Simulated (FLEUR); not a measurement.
# MnAs: a ladder in all numerical settings together

Two starts of MnAs are run at each rung of all numerical settings together. Which rung is enough?

Program: FLEUR MaX-R8.1. Level of theory: PBE; all-electron FLAPW, Dirac cores, scalar-relativistic bands. Results are calculated unless marked as measured.

The database entry behind the starting cell differs from later determinations by our own check (0.1 to 0.3 % short, probably kX units), so it need not match the best structure at ambient conditions.

### 1. The starting structure

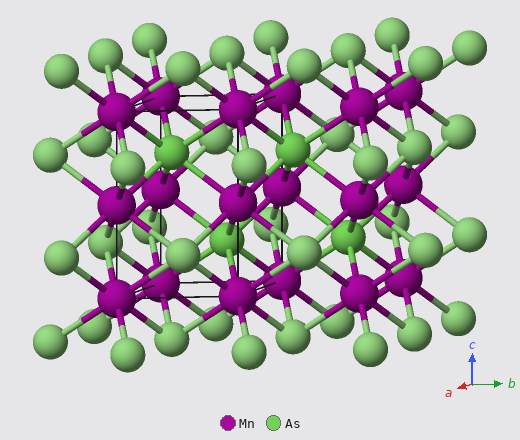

The starting structure, seen slightly off an axis (manganese purple, arsenic green). 1×2×1 cells are drawn. Some periodic images of atoms are drawn too.

Structure file:

```xyz
4
Lattice="3.7100 0.0000 0.0000 -1.8550 3.2130 0.0000 0.0000 0.0000 5.6910" Properties=species:S:1:pos:R:3 pbc="T T T"
Mn    0.0000    0.0000    0.0000
Mn    0.0000    0.0000    2.8455
As    0.0000    2.1420    1.4227
As    1.8550    1.0710    4.2683
```

### 2. Rung 1 (Kmax 2.34 1/bohr, mesh 4×4×2), start ferro ++

Kmax, the angular cutoffs and the mesh rise along the ladder, not all at every rung.

inpgen writes inp.xml from crystal.txt; cutoffs, mixing, functional, smearing and local orbitals are then set in the file. The k list default-1 (kpts.xml, not shown) is a Γ-centred 4×4×2 mesh; where the ranks do not divide the number of points, some are split in two of half the weight.

Contents of inp.xml:

```
<?xml version="1.0" encoding="UTF-8" standalone="no"?>
<fleurInput fleurInputVersion="0.39">
   <comment>
      MnAs
   </comment>
   <calculationSetup>
      <cutoffs Kmax="2.34" Gmax="7.0" GmaxXC="7.0" numbands="0"/>
      <scfLoop itmax="90" minDistance="0.00002" maxIterBroyd="15" imix="Anderson" alpha="0.05" precondParam="0.0" spinf="2.0" sdNocoIR="T"/>
      <coreElectrons ctail="T" frcor="F" kcrel="0" coretail_lmax="0"/>
      <xcFunctional name="pbe" relativisticCorrections="F"/>
      <magnetism jspins="2"/>
      <soc l_soc="F" theta="0.0" phi="0.0" spav="F"/>
      <expertModes spex="0" secvar="F"/>
      <geometryOptimization l_f="F" forcealpha="1.0" forcemix="BFGS" epsdisp="0.00001" epsforce="0.00001"/>
      <ldaU l_linMix="F" mixParam="0.05" spinf="1.0"/>
   </calculationSetup>
   <cell>
      <bzIntegration valenceElectrons="60.0" mode="hist" fermiSmearingEnergy="0.00183747">
         <kPointListSelection listName="default-1"/>
         <xi:include xmlns:xi="http://www.w3.org/2001/XInclude" href="kpts.xml"> </xi:include>
      </bzIntegration>
      <xi:include xmlns:xi="http://www.w3.org/2001/XInclude" href="sym.xml"> </xi:include>
      <bulkLattice scale="1.0">
         <bravaisMatrix>
            <row-1>    7.0108839222282047     0.0000000000188973     0.0000000000000000</row-1>
            <row-2>   -3.5054419611141023     6.0716035796279417     0.0000000000000000</row-2>
            <row-3>    0.0000000000000000     0.0000000000000000    10.7544313750985996</row-3>
         </bravaisMatrix>
      </bulkLattice>
   </cell>
   <atomSpecies>
      <species name="Manganese 3.501" element="Mn" atomicNumber="25">
         <mtSphere radius="2.37" gridPoints="783" logIncrement="0.016"/>
         <atomicCutoffs lmax="6" lnonsphr="4"/>
         <electronConfig flipSpins="F">
            <coreConfig>(1s1/2) (2s1/2) (2p1/2) (2p3/2)</coreConfig>
            <valenceConfig>(3s1/2) (3p1/2) (3p3/2) (4s1/2) (3d3/2) (3d5/2)</valenceConfig>
            <stateOccupation state="(3d3/2)" spinUp="1.2505" spinDown="0.7495"/>
            <stateOccupation state="(3d5/2)" spinUp="3.0" spinDown="0.0"/>
         </electronConfig>
         <energyParameters s="4" p="4" d="3" f="4"/>
         <lo type="SCLO" l="0" n="3" eDeriv="0"/>
         <lo type="SCLO" l="1" n="3" eDeriv="0"/>
      </species>
      <species name="Arsenic (As)" element="As" atomicNumber="33">
         <mtSphere radius="2.37" gridPoints="783" logIncrement="0.016"/>
         <atomicCutoffs lmax="6" lnonsphr="4"/>
         <electronConfig flipSpins="F">
            <coreConfig>(1s1/2) (2s1/2) (2p1/2) (2p3/2) (3s1/2) (3p1/2) (3p3/2)</coreConfig>
            <valenceConfig>(4s1/2) (3d3/2) (3d5/2) (4p1/2) (4p3/2)</valenceConfig>
            <stateOccupation state="(4p1/2)" spinUp="0.500000" spinDown="0.500000"/>
            <stateOccupation state="(4p3/2)" spinUp="1.000000" spinDown="1.000000"/>
         </electronConfig>
         <energyParameters s="4" p="4" d="3" f="4"/>
      </species>
   </atomSpecies>
   <atomGroups>
      <atomGroup species="Manganese 3.501">
         <relPos label="                   1">.0000000000 .0000000000 .0000000000</relPos>
         <relPos label="                   2">.0000000000 .0000000000 1.000/2.000</relPos>
         <force calculate="T" relaxXYZ="TTT"/>
      </atomGroup>
      <atomGroup species="Arsenic (As)">
         <relPos label="                   3">1.000/3.000 -1.000/3.000 1.000/4.000</relPos>
         <relPos label="                   4">-1.000/3.000 1.000/3.000 -1.000/4.000</relPos>
         <force calculate="T" relaxXYZ="TTT"/>
      </atomGroup>
   </atomGroups>
   <output dos="F" band="F" slice="F">
      <bandDOS minEnergy="-.5*Htr" maxEnergy="0.5*Htr" sigma="0.015" storeEVData="T"/>
      <plotting iplot="0" polar="F">
         <plot TwoD="T" vec1="  1.0  0.0  0.0" vec2="  0.0  1.0  0.0" vec3="  0.0  0.0  1.0" zero="  0.0  0.0  0.0" file="plot"/>
      </plotting>
      <moessbauerParams electricFieldGradient="F" isomerShift="F" coreHyperfine="F" valenceHyperfine="F"/>
   </output>
</fleurInput>
```

Contents of crystal.txt:

```
MnAs
&input film=F cartesian=F /
3.70999999998  0.00000000001  0.00000000000
-1.85499999999  3.21295424802  0.00000000000
0.00000000000  0.00000000000  5.69100000000
1.8897261246
1.0 1.0 1.0

4
25 0.00000000000  0.00000000000  0.00000000000 : 3.501
25 0.00000000000  0.00000000000  0.50000000000 : 3.501
33 0.33333333333  0.66666666667  0.25000000000
33 0.66666666667  0.33333333333  0.75000000000

&kpt div1=4 div2=4 div3=2 gamma=T /
```

Command:

```sh
$ OMP_NUM_THREADS=1 inpgen -f crystal.txt > inpgen.log  # inp.xml is then edited as shown
$ OMP_NUM_THREADS=1 mpirun -n 4 fleur_MPI > fleur.log
```

The log of the run:

```text
Welcome to FLEUR        (www.flapw.de)
      MaX-Release 8.1          (www.max-centre.eu)

 ========== k-point set info ==========
 Selected k-point list: default-1
 k-point list type: mesh
 4 x 4 x 2
 Number of k points: 8

 ------------Calculation Setup---------------------------
 Number of MPI-tasks      :            4
 Number of PE/node        :            4
 Number of OMP-threads    :            1
 k-points in parallel     :            4
 pe's per k-point         :            1
 No of k-point loops      :            2
 Eigenvalue solver        :       lapack
 Number of basis functions:          140
 Approximate size of matrices (H+S) per k-point:         0.000 GB
 --------------------------------------------------------
 Iteration:     1   Distance:      16.17205678 me/bohr^3
 Iteration:     2   Distance:      13.28149634 me/bohr^3
 Iteration:     3   Distance:       8.64771918 me/bohr^3
 Iteration:     4   Distance:       6.07929029 me/bohr^3
 Iteration:     5   Distance:       4.80400596 me/bohr^3
 Iteration:     6   Distance:       1.69619822 me/bohr^3
 Iteration:     7   Distance:       1.54717852 me/bohr^3
 Iteration:     8   Distance:       1.18465337 me/bohr^3
 Iteration:     9   Distance:       0.82552469 me/bohr^3
 Iteration:    10   Distance:       0.47289890 me/bohr^3
 Iteration:    11   Distance:       0.15368205 me/bohr^3
 Iteration:    12   Distance:       0.05167183 me/bohr^3
 Iteration:    13   Distance:       0.02117866 me/bohr^3
 Iteration:    14   Distance:       0.02407267 me/bohr^3
 Iteration:    15   Distance:       0.00399005 me/bohr^3
 Iteration:    16   Distance:       0.00362732 me/bohr^3
 Iteration:    17   Distance:       0.00232939 me/bohr^3
 Iteration:    18   Distance:       0.00072686 me/bohr^3
 Iteration:    19   Distance:       0.00028244 me/bohr^3
 Iteration:    20   Distance:       0.00010306 me/bohr^3
 Iteration:    21   Distance:       0.00009204 me/bohr^3
 Iteration:    22   Distance:       0.00003282 me/bohr^3
 Iteration:    23   Distance:       0.00000542 me/bohr^3

 ********************************************************************
 Run finished successfully
 Stop message:
   all done
 ********************************************************************

--- out.xml (last complete iteration) ---
<iteration numberForCurrentRun="   23" overallNumber="   23">
         [... left out ...]
         <bandgap value="0.0345518530" units="eV"/>
         <sumValenceSingleParticleEnergies value="-49.3551882488" units="Htr"/>
         <FermiEnergy value="0.2624436480" units="Htr"/>
         <valenceDensity>
            <mtCharges spin="1">
               <mtCharge atomType="1" total="8.2718434" s="1.1658091" p="3.1494265" d="3.9390380" f="0.0117740"/>
               <mtCharge atomType="2" total="6.5966265" s="0.7223081" p="0.8606205" d="4.9832726" f="0.0165898"/>
            </mtCharges>
            <mtCharges spin="2">
               <mtCharge atomType="1" total="5.4134596" s="1.1273099" p="3.1300696" d="1.1413942" f="0.0104073"/>
               <mtCharge atomType="2" total="6.7459454" s="0.7144556" p="1.0436678" d="4.9765804" f="0.0067426"/>
            </mtCharges>
            <spinDependentCharge spin="1" total="32.9087788" interstitial="3.1718390" mtSpheres="29.7369398"/>
            <spinDependentCharge spin="2" total="27.0912212" interstitial="2.7724113" mtSpheres="24.3188099"/>
            <totalCharge value="60.0000000000"/>
         </valenceDensity>
         [... left out ...]
         <magneticMomentsInMTSpheres units="muBohr">
            <globalMagMoment atomType="1" vec="0.00000   0.00000   2.85838"/>
            <localMagMoment atomType="1" vec="0.00000   0.00000   2.85838"/>
            <globalMagMoment atomType="2" vec="0.00000   0.00000  -0.14932"/>
            <localMagMoment atomType="2" vec="0.00000   0.00000  -0.14932"/>
         </magneticMomentsInMTSpheres>
         [... left out ...]
         <totalEnergy value="    -6838.8617371673" units="Htr">
            <sumOfEigenvalues value="    -3962.4390005203">
               <coreElectrons value="-3913.0838122714"/>
               <valenceElectrons value="-49.3551882488"/>
            </sumOfEigenvalues>
            <densityCoulombPotentialIntegral value="-10578.3063675726"/>
            <densityEffectivePotentialIntegral value="-10931.8559760705"/>
            <chargeDenXCDenIntegral value="-272.0312693166"/>
            <FockExchangeEnergyValence value="0.0000000000"/>
            <FockExchangeEnergyCore value="0.0000000000"/>
         [... left out ...]
            <tkbTimesEntropy value="0.0013734383"/>
            <freeEnergy value="-6838.8631106056"/>
            <extrapolationTo0K value="-6838.8624238865"/>
         </totalEnergy>
         <densityConvergence units="me/bohr^3">
            <chargeDensity spin="1" distance="0.0000040463"/>
            <chargeDensity spin="2" distance="0.0000031940"/>
            <overallChargeDensity distance="0.0000048787"/>
            <spinDensity distance="0.0000054173"/>
         </densityConvergence>
      </iteration>
```

The job ended after 5.4 s (4 MPI ranks of Arm Neoverse V1, shared host; peak memory 0.18 GiB).

Spin moment in the muffin-tin sphere by atom:

```
atom  spin moment in the muffin-tin sphere (μB)
 Mn1                                       2.86
 Mn2                                       2.86
 As3                                      -0.15
 As4                                      -0.15
```

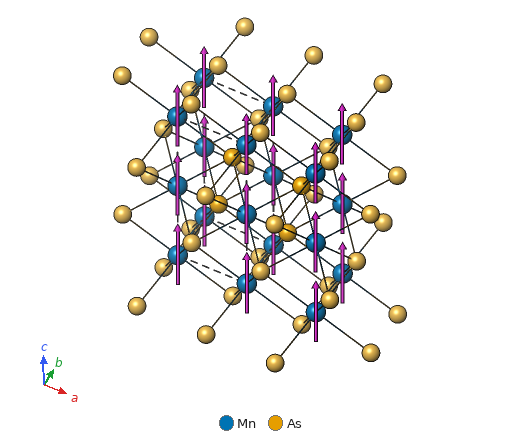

Spin moment in the muffin-tin sphere as arrows, the longest 2.86 μB. Up and down stand for the sign. Arrows give size and sign along the axis of quantisation, drawn up and down the page. 2×1×1 cells are drawn. Some periodic images of atoms are drawn too.

This step gave:

* free energy: -186094.9456 eV
* program's band gap on this mesh (in a metal only a level spacing): 0.03455 eV
* magnetization: 5.818 μB
* final state: ferromagnetic, with opposed induced moments

After 23 cycles the largest moment stands at 2.86 μB.

### 3. Rung 1 (Kmax 2.34 1/bohr, mesh 4×4×2), start antiferro +-

The second start gives the energy difference between the two end states, the quantity that is followed up the ladder.

inp.xml, as its differences from that of step 2:

```diff
@@ -44,2 +44,15 @@
       </species>
+      <species name="Manganese -3.501" element="Mn" atomicNumber="25">
+         <mtSphere radius="2.37" gridPoints="783" logIncrement="0.016"/>
+         <atomicCutoffs lmax="6" lnonsphr="4"/>
+         <electronConfig flipSpins="F">
+            <coreConfig>(1s1/2) (2s1/2) (2p1/2) (2p3/2)</coreConfig>
+            <valenceConfig>(3s1/2) (3p1/2) (3p3/2) (4s1/2) (3d3/2) (3d5/2)</valenceConfig>
+            <stateOccupation state="(3d3/2)" spinUp="0.7495" spinDown="1.2505"/>
+            <stateOccupation state="(3d5/2)" spinUp="0.0" spinDown="3.0"/>
+         </electronConfig>
+         <energyParameters s="4" p="4" d="3" f="4"/>
+         <lo type="SCLO" l="0" n="3" eDeriv="0"/>
+         <lo type="SCLO" l="1" n="3" eDeriv="0"/>
+      </species>
       <species name="Arsenic (As)" element="As" atomicNumber="33">
@@ -59,2 +72,5 @@
          <relPos label="                   1">.0000000000 .0000000000 .0000000000</relPos>
+         <force calculate="T" relaxXYZ="TTT"/>
+      </atomGroup>
+      <atomGroup species="Manganese -3.501">
          <relPos label="                   2">.0000000000 .0000000000 1.000/2.000</relPos>
```

crystal.txt, as its differences from that of step 2:

```diff
@@ -10,3 +10,3 @@
 25 0.00000000000  0.00000000000  0.00000000000 : 3.501
-25 0.00000000000  0.00000000000  0.50000000000 : 3.501
+25 0.00000000000  0.00000000000  0.50000000000 : -3.501
 33 0.33333333333  0.66666666667  0.25000000000
```

The log of the run:

```text
[banner, memory and clock lines left out]
Welcome to FLEUR        (www.flapw.de)
      MaX-Release 8.1          (www.max-centre.eu)

 ========== k-point set info ==========
 Selected k-point list: default-1
 k-point list type: mesh
 4 x 4 x 2
 Number of k points: 8

 [... set-up left out ...]
 Iteration:     1   Distance:      15.72408282 me/bohr^3
 Iteration:     2   Distance:      13.14231438 me/bohr^3
 Iteration:     3   Distance:       7.82173872 me/bohr^3
 Iteration:     4   Distance:       6.46846445 me/bohr^3
 Iteration:     5   Distance:       4.68504890 me/bohr^3
 Iteration:     6   Distance:       1.39087029 me/bohr^3
 Iteration:     7   Distance:       1.21346146 me/bohr^3
 Iteration:     8   Distance:       0.89354187 me/bohr^3
[... lines left out ...]
 Iteration:    19   Distance:       0.00060184 me/bohr^3
 Iteration:    20   Distance:       0.00010573 me/bohr^3
 Iteration:    21   Distance:       0.00009249 me/bohr^3
 Iteration:    22   Distance:       0.00004991 me/bohr^3
 Iteration:    23   Distance:       0.00004560 me/bohr^3
 Iteration:    24   Distance:       0.00001125 me/bohr^3

 ********************************************************************
 Run finished successfully
 Stop message:
   all done
 ********************************************************************

--- out.xml (last complete iteration) ---
<iteration numberForCurrentRun="   24" overallNumber="   24">
         [... left out ...]
         <bandgap value="0.0000000001" units="eV"/>
         <sumValenceSingleParticleEnergies value="-49.2596304780" units="Htr"/>
         <FermiEnergy value="0.2590331510" units="Htr"/>
         [... left out ...]
         <magneticMomentsInMTSpheres units="muBohr">
            <globalMagMoment atomType="1" vec="0.00000   0.00000   2.97703"/>
            <globalMagMoment atomType="2" vec="0.00000   0.00000  -2.97703"/>
            <globalMagMoment atomType="3" vec="0.00000   0.00000   0.00000"/>
         </magneticMomentsInMTSpheres>
         [... left out ...]
         <totalEnergy value="    -6838.8556350737" units="Htr">
            <sumOfEigenvalues value="    -3962.1485816612">
               <coreElectrons value="-3912.8889511831"/>
               <valenceElectrons value="-49.2596304780"/>
            </sumOfEigenvalues>
         [... left out ...]
            <freeEnergy value="-6838.8565839927"/>
            <extrapolationTo0K value="-6838.8561095332"/>
         </totalEnergy>
         <densityConvergence units="me/bohr^3">
            <chargeDensity spin="1" distance="0.0000075689"/>
            <chargeDensity spin="2" distance="0.0000075740"/>
            <overallChargeDensity distance="0.0000112534"/>
            <spinDensity distance="0.0000101326"/>
         </densityConvergence>
      </iteration>
```

It took 6.2 s on 4 MPI ranks; peak memory 0.22 GiB; 24 s of CPU time.

Spin moment in the muffin-tin sphere by atom:

```
atom  spin moment in the muffin-tin sphere (μB)
 Mn1                                       2.98
 Mn2                                      -2.98
 As3                                       0.00
 As4                                       0.00
```

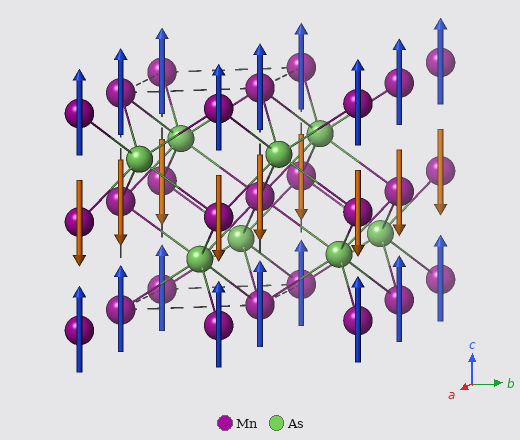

Spin moment in the muffin-tin sphere as arrows, the longest 2.98 μB. Up and down stand for the sign. Arrows give size and sign along the axis of quantisation, drawn up and down the page. The two directions have two colours. Bonds to atoms that aren't drawn are left out. 2×2×1 cells are drawn. Some periodic images of atoms are drawn too.

This step gave:

- free energy: -186094.7680 eV
- program's band gap on this mesh (in a metal only a level spacing): 1.00e-10 eV
- magnetization: 0 μB
- final state: antiferromagnetic

This start lies +88.8 meV a seeded atom from the first; its largest moment is 2.98 μB.

### 4. Rung 2 (Kmax 2.88 1/bohr, mesh 6×6×6), start ferro ++

The k list default-1 (kpts.xml, not shown) is a Γ-centred 6×6×6 mesh.

inp.xml, as its differences from that of step 3:

```diff
@@ -6,3 +6,3 @@
    <calculationSetup>
-      <cutoffs Kmax="2.34" Gmax="7.0" GmaxXC="7.0" numbands="0"/>
+      <cutoffs Kmax="2.88" Gmax="8.6" GmaxXC="8.6" numbands="0"/>
       <scfLoop itmax="90" minDistance="0.00002" maxIterBroyd="15" imix="Anderson" alpha="0.05" precondParam="0.0" spinf="2.0" sdNocoIR="T"/>
@@ -33,3 +33,3 @@
          <mtSphere radius="2.37" gridPoints="783" logIncrement="0.016"/>
-         <atomicCutoffs lmax="6" lnonsphr="4"/>
+         <atomicCutoffs lmax="6" lnonsphr="6"/>
          <electronConfig flipSpins="F">
@@ -44,18 +44,5 @@
       </species>
-      <species name="Manganese -3.501" element="Mn" atomicNumber="25">
-         <mtSphere radius="2.37" gridPoints="783" logIncrement="0.016"/>
-         <atomicCutoffs lmax="6" lnonsphr="4"/>
-         <electronConfig flipSpins="F">
-            <coreConfig>(1s1/2) (2s1/2) (2p1/2) (2p3/2)</coreConfig>
-            <valenceConfig>(3s1/2) (3p1/2) (3p3/2) (4s1/2) (3d3/2) (3d5/2)</valenceConfig>
-            <stateOccupation state="(3d3/2)" spinUp="0.7495" spinDown="1.2505"/>
-            <stateOccupation state="(3d5/2)" spinUp="0.0" spinDown="3.0"/>
-         </electronConfig>
-         <energyParameters s="4" p="4" d="3" f="4"/>
-         <lo type="SCLO" l="0" n="3" eDeriv="0"/>
-         <lo type="SCLO" l="1" n="3" eDeriv="0"/>
-      </species>
       <species name="Arsenic (As)" element="As" atomicNumber="33">
          <mtSphere radius="2.37" gridPoints="783" logIncrement="0.016"/>
-         <atomicCutoffs lmax="6" lnonsphr="4"/>
+         <atomicCutoffs lmax="6" lnonsphr="6"/>
          <electronConfig flipSpins="F">
@@ -72,5 +59,2 @@
          <relPos label="                   1">.0000000000 .0000000000 .0000000000</relPos>
-         <force calculate="T" relaxXYZ="TTT"/>
-      </atomGroup>
-      <atomGroup species="Manganese -3.501">
          <relPos label="                   2">.0000000000 .0000000000 1.000/2.000</relPos>
```

crystal.txt, as its differences from that of step 3:

```diff
@@ -10,3 +10,3 @@
 25 0.00000000000  0.00000000000  0.00000000000 : 3.501
-25 0.00000000000  0.00000000000  0.50000000000 : -3.501
+25 0.00000000000  0.00000000000  0.50000000000 : 3.501
 33 0.33333333333  0.66666666667  0.25000000000
@@ -14,2 +14,2 @@
 
-&kpt div1=4 div2=4 div3=2 gamma=T /
+&kpt div1=6 div2=6 div3=6 gamma=T /
```

The log of the run:

```text
[banner, memory and clock lines left out]
Welcome to FLEUR        (www.flapw.de)
      MaX-Release 8.1          (www.max-centre.eu)

 ========== k-point set info ==========
 Selected k-point list: default-1
 k-point list type: mesh
 6 x 6 x 6
 Number of k points: 28

 [... set-up left out ...]
 Iteration:     1   Distance:       7.01654372 me/bohr^3
 Iteration:     2   Distance:       6.31460621 me/bohr^3
 Iteration:     3   Distance:       4.81626377 me/bohr^3
 Iteration:     4   Distance:       2.29504761 me/bohr^3
 Iteration:     5   Distance:       2.07530083 me/bohr^3
[...]
<sumOfEigenvalues value="    -3954.5240793667">
               <coreElectrons value="-3908.1540662629"/>
               <valenceElectrons value="-46.3700131038"/>
            </sumOfEigenvalues>
         [... left out ...]
            <freeEnergy value="-6839.4157486944"/>
            <extrapolationTo0K value="-6839.4154068606"/>
         </totalEnergy>
         <densityConvergence units="me/bohr^3">
            <chargeDensity spin="1" distance="0.0000037548"/>
            <chargeDensity spin="2" distance="0.0000033335"/>
            <overallChargeDensity distance="0.0000058946"/>
            <spinDensity distance="0.0000039592"/>
         </densityConvergence>
      </iteration>
```

Elapsed: 11 s, on 4 MPI ranks; peak memory 0.19 GiB; 43 s of CPU time.

Numbers from this step:

- free energy: -186109.9836 eV
- program's band gap on this mesh (in a metal only a level spacing): 0.02169 eV
- magnetization: 6.649 μB
- final state: ferromagnetic, with opposed induced moments
- largest moment: 3.371 μB

The largest moment moves by +0.51 μB from rung 1, at 2.0 times its CPU time.

[end of part 1 of 3]

[Logs and program files are shortened in this print: banners, set-up blocks, solver, clock and traceback lines can be left out without a mark of their own.]

[Logs are printed without paths, hosts, clocks, repeated set-up lines and the standing remarks that a program may print on its own settings, such as how far it seeks lower states.]

[Hosts, paths, dates, database ids (printed as entryN), source tags and the programs' standing remarks are cut or masked in the printed files.]

[Where a cell is said to come from a database of computed structures, the database is the Materials Project.]
